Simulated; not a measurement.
**Single-point calculation, with input and output: GaN**

The run: single-point calculation of GaN (P1, 4 atoms in the cell). Method and program: DFT PBE, scalar-relativistic, plane waves, PAW, no spin polarisation.

The structure derives from an entry of the Crystallography Open Database. It belongs to a series of runs on one base structure; here: all atoms moved at random (sigma 0.22 A a component). Figures and captions count atoms from 1; the log counts them from 0 in places.

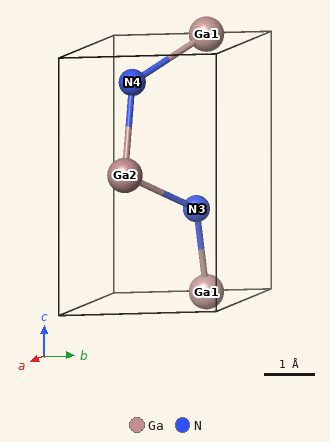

The structure (ball-and-stick view of the cell of the calculation, seen slightly off an axis; atoms are numbered from 1 in the order of the input). Near neighbours in the crystal (not all of them lie inside the picture): Ga has 4 N at 1.84 to 2.18 Å; N has 4 Ga at 1.84 to 2.18 Å.

The input
```yaml
crystal:
  lattice:
    - [3.2184289164, 0.0, 0.0]
    - [-1.6092144582, 2.7872412019, 0.0]
    - [0.0, 0.0, 5.2430304702]
  atoms:
    - { symbol: Ga, position: [0.2738310853, 0.6842674431, 1.0180237187] }
    - { symbol: Ga, position: [0.7102602002, 0.3187438157, 0.5137292908] }
    - { symbol: "N", position: [0.434492895, 0.6764121495, 0.3547745105] }
    - { symbol: "N", position: [0.5814158195, 0.3205765917, 0.86347248] }
basis:
  ecutwfc: 420
kpoints:
  mp_grid: { grid: [12, 12, 6] }
hamiltonian:
  xc: pbe
scf:
  occupations: { method: gaussian, width: 0.05 }
output:
  forces: true
  stress: true
  eigenvalues: true
  write_density: true
  write_potential: true
  elf: true
  volumetric_format: npy
```

Run on 1 thread of Intel Xeon (Granite Rapids), 32 GiB of memory available, shared host.

Launch command:
```bash
dft run input.yaml --threads 1 --pin off --max-ram 2560MiB --backend cpu --events-out ev --progress --plain --runs-dir out
```

Log
```
Engine: dft, x86_64-unknown-linux-gnu
Pseudopotentials: kind: paw
Pseudopotential: Ga, paw, valence charge 13, recommended cutoff 420 eV (normal), Ga.paw
Pseudopotential: N, paw, valence charge 5, recommended cutoff 420 eV (normal), N.paw
Functional definition: PBE
  parameter kappa = 0.804
  parameter beta = 0.06672455060314922
  exchange = pbe_x(kappa = kappa, mu = beta*pi^2/3)
  correlation = pbe_c(beta = beta)
Crystal: 4 atoms, lattice volume = 47.033 Å³
Basis set: ecut = 420 eV, 941 PW (Γ), exchange–correlation on 48×48×72 points (8 copies of the dense FFT grid, shifted against one another)
Bands: 22, of which v1, the nominal top of the filled ones, is band 18 counted from 1 (17 counted from 0)
Symmetry: 1 space group operations
Space group: P1 (ITA 1), of the structure as read, at distance tolerance 3.6e-5 Å
k-points: 436 of 864 (time reversal used)
Non-local potential: Ga, projectors of the file, l = 0: 2, l = 1: 2, l = 2: 3, l = 3: 1
Non-local potential: N, projectors of the file, l = 0: 2, l = 1: 2, l = 2: 1
PAW form: soft (Blöchl's): semilocal exchange-correlation on the pseudo side does not see the compensation charge
PAW one-centre angular grid: Ga, 590 points (default); XC on 64 Gauss nodes
PAW one-centre angular grid: N, 110 points (default); XC on 64 Gauss nodes
Initial density: superposition of atomic densities (neutral atoms: chi_scale 0, normalization atom), corrected by the library's trained network
Initial wavefunctions: pseudopotential atomic-orbital guess
Functional: x = pbe(κ = 0.804, μ = 0.2195149727645171), c = pbe(β = 0.06672455060314922)
SCF iter   1: F=—  HF=-8335.116078 eV  |F-HF|=—  |Δ(HF+E_count)|=         —  Δρ=1.69e-3  dr2=7.19e-4  ethr=1.77e-3  ⟨swp⟩=5.0  Hψ=37976  notcnv=0
preconditioner: auto → Resta (q_TF=auto, 2.609 Å⁻¹)  ε∞=5.1  [insulator: Δε(μ)=1.289 eV  Ē_g=16.118 eV  σ=0.050 eV  W_gap=1.00  n_scr=22 (ndim 8)  ℏωp=32.5 eV  f_vac=0.001  D(μ)=0.00/eV (n_scr^D=0)  ε∞_Penn≈5.1]
SCF iter   2: F=—  HF=-8335.116703 eV  |F-HF|=—  |Δ(HF+E_count)|=   6.25e-4  Δρ=8.03e-4  dr2=1.13e-4  ethr=2.00e-6  ⟨swp⟩=2.0  Hψ=20879  notcnv=0
SCF iter   3: F=—  HF=-8335.116847 eV  |F-HF|=—  |Δ(HF+E_count)|=   1.44e-4  Δρ=2.46e-4  dr2=1.48e-5  ethr=3.15e-7  ⟨swp⟩=3.0  Hψ=17740  notcnv=0
SCF iter   4: F=—  HF=-8335.116854 eV  |F-HF|=—  |Δ(HF+E_count)|=   6.45e-6  Δρ=7.01e-5  dr2=1.60e-6  ethr=4.11e-8  ⟨swp⟩=2.0  Hψ=17437  notcnv=0
SCF iter   5: F=—  HF=-8335.116854 eV  |F-HF|=—  |Δ(HF+E_count)|=   4.91e-7  Δρ=3.12e-5  dr2=2.56e-7  ethr=4.44e-9  ⟨swp⟩=2.0  Hψ=17426  notcnv=0
SCF iter   6: F=-8335.116854 eV  HF=-8335.116854 eV  |F-HF|=1.14e-8  |Δ(HF+E_count)|=   2.98e-7  Δρ=8.21e-6  dr2=2.99e-8  ethr=2.78e-10  ⟨swp⟩=8.9  Hψ=67077  notcnv=0
SCF 1 converged in 6 iterations: F = -8335.116854 eV  dr2 = 2.99e-8
  greatest PAW one-centre occupation: 0.996 electrons in one spin orbital (limit 2), on the Ga atom at site 0 (counted from 0), in its partial waves of l = 2
SCF converged after 6 iterations
Free energy (F): -8335.116854 eV
Harris-Foulkes:  -8335.116854 eV  (|F-HF|=1.14e-8)
Internal energy: -8335.116854 eV  (E = F + TS)
E sigma→0 (E₀):  -8335.116854 eV
Fermi energy:    10.036210 eV
--- Per-component energies (eV) ---
  E_band       = -25.375762
  E_kinetic    = 491.433896
  E_local      = -3931.419135  (includes V_loc(G=0)·N_el)
  E_nonlocal   = 948.518694
  E_hartree    = 1803.748965
  E_xc         = -256.605268
  E_vxc        = -266.926657  (∫ρ·V_xc dr)
  E_paw        = -4240.390409  (= ΣΔE_a)
  E_vpaw       = -874.480941  (= ΣTr[D̂ρ^β])
  E_aug_tail   = -0.000079  (compensation charges beyond the density's cutoff)
  E_ewald      = -3150.403519
  E_smearing   = -0.000000  (= −TS)
  E_closure    = 0.000000  (closes the sum)
  Σ components = -8335.116854   (vs F -8335.116854, Δ=0.00e0)
--- Forces (eV/Å), atoms counted from 1 ---
  atom   1  Ga     0.06066429    -0.60839513    -2.20880162
  atom   2  Ga     0.37689080     0.10471034    -1.36370914
  atom   3  N     -1.18396605    -0.08814266     2.23298345
  atom   4  N      0.74641333     0.59183907     1.33951184
  max |Σ_I F_I| component: 1.55e-5 eV/Å
--- Stress (GPa, compression-positive) ---
       -7.608975      -4.457063       2.235884
       -4.457064      -0.803771      -0.898814
        2.235884      -0.898813      10.224063
  P = ⅓ Tr σ = 0.6038 GPa (6.038 kbar)
--- Band table (eV; the first three rows and the last of 436) ---
  k-point 0: bands = ["-6.5093", "-5.5679", "-4.3588", "-4.2857", "-4.2512", "-4.1946", "-4.1532", "-4.1094", "-4.0592", "-3.9794", "-3.9446", "-2.6875", "2.0256", "8.0912", "8.6621", "9.0151", "9.2769", "9.3878", "10.6846", "13.7567", "16.9270", "18.8657"]
  k-point 1: bands = ["-6.4294", "-5.5986", "-4.3449", "-4.2846", "-4.2460", "-4.1991", "-4.1472", "-4.1073", "-4.0533", "-3.9782", "-3.9531", "-2.9552", "2.5113", "8.0985", "8.1649", "8.8087", "9.2320", "9.2924", "11.3389", "13.7075", "16.9485", "18.9564"]
  k-point 2: bands = ["-6.2191", "-5.7044", "-4.3163", "-4.2772", "-4.2276", "-4.1981", "-4.1281", "-4.0925", "-4.0405", "-3.9870", "-3.9595", "-3.4726", "3.6832", "6.6952", "8.3568", "8.8572", "9.0744", "9.1529", "12.2722", "13.4999", "17.0972", "18.6047"]
  k-point 435: bands = ["-5.6589", "-5.5293", "-4.2723", "-4.2442", "-4.1511", "-4.0918", "-4.0850", "-4.0399", "-4.0339", "-3.9639", "-2.4960", "-2.4716", "2.5648", "2.8990", "7.3678", "7.3692", "7.8736", "8.0605", "12.6639", "12.8725", "17.0374", "17.4215"]
```

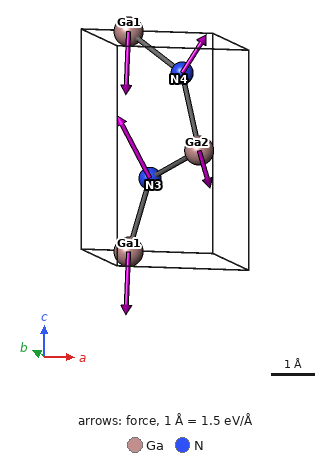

Forces on the atoms as pink arrows (ball-and-stick view of the cell of the calculation, seen slightly off an axis; atoms are numbered from 1 in the order of the input). The largest act on N3 (2.53 eV/Å); Ga1 (2.29 eV/Å); N4 (1.64 eV/Å); Ga2 (1.42 eV/Å). The geometry is not a stationary point of this energy.

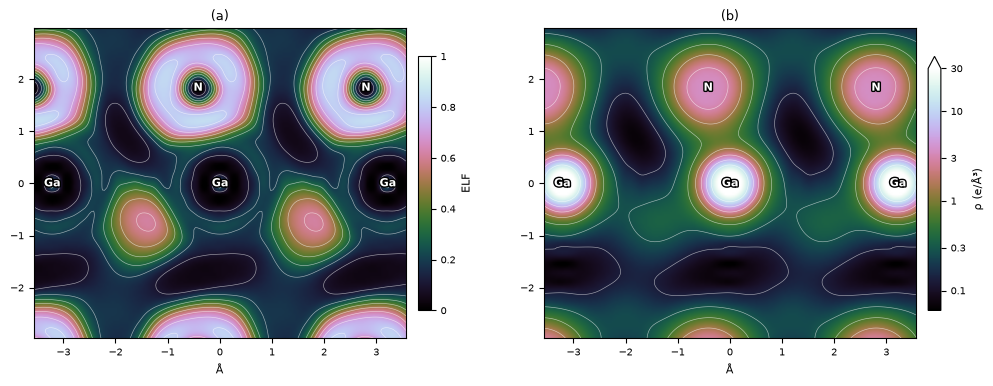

(a) ELF; (b) valence pseudo-density on the (010) plane of the conventional cell. The section cuts through Ga and N sites. Away from the nuclei the density in this plane falls to 0.06 e/Å³ at its lowest. In a PAW calculation such maps are meaningful between the atoms, not at the nuclei.

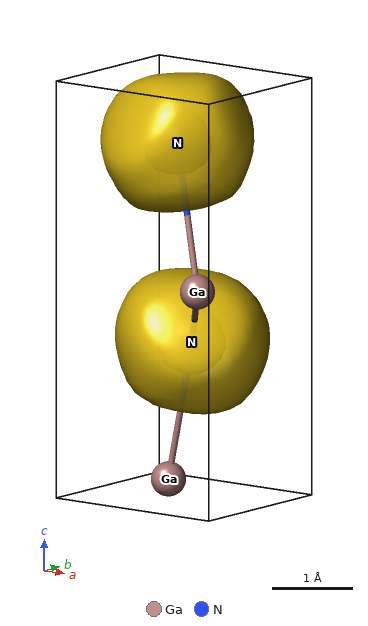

Isosurface of the ELF at 0.65 (yellow), seen slightly off an axis. Core shells and regions of very low density are left out. Sticks mark near contacts. The outline is the cell set on symmetry axes. Values along the shortest contacts: Ga–N (1.84 Å): the ELF is about 0.50 at the midpoint. Ga–N (1.95 Å): the ELF is about 0.50 at the midpoint.

Key numbers

- outcome: converged
- space group (tolerance 0.01 Å): P1 (1)
- electrons treated: 36
- free energy: −8335.1169 eV
- Fermi energy: 10.036 eV
- gap on the k-point mesh: 1.30 eV
- pressure: 0.60 GPa
- largest force (length of the vector): 2.529 eV/Å
- wall time: 24 s
- peak memory: 0.72 GiB
